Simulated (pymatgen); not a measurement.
# Ca₂FeMoO₆: X-ray powder diffraction

Ca₂FeMoO₆ (space group P2₁/c, No. 14); a = 5.415 Å, b = 5.522 Å, c = 9.416 Å and β = 125.1°. This is a computed pattern, not a measured one: kinematic X-ray intensities for X-rays of 0.4592 Å from 1° to 11°, with the atoms at rest and neutral spherical atoms. Lines under 1 % of the strongest are left out.

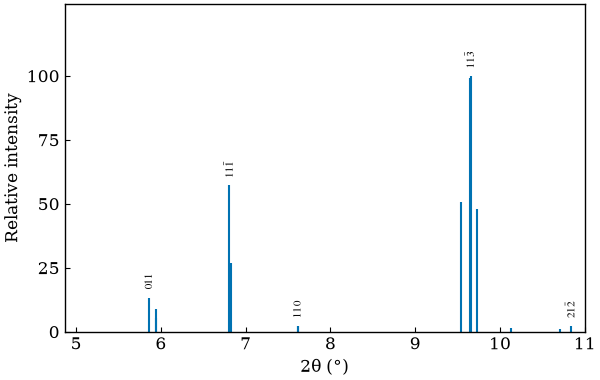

The strongest line is (113̄) at 2θ = 9.65°, which by Bragg's law belongs to a spacing of 2.729 Å. The next strongest, (111) at 9.65°, reaches 99 % of it. Six lines reach a fifth of the strongest: (111̄), (002), (020), (111), (113̄) and (202̄). Towards low angles the pattern ends with (011) at 5.86°, from planes 4.489 Å apart.

Run time: 2.2 s on 1 thread of AMD EPYC 7R43 (Zen 3), shared host (pymatgen, X-ray powder pattern, Ca2FeMoO6).
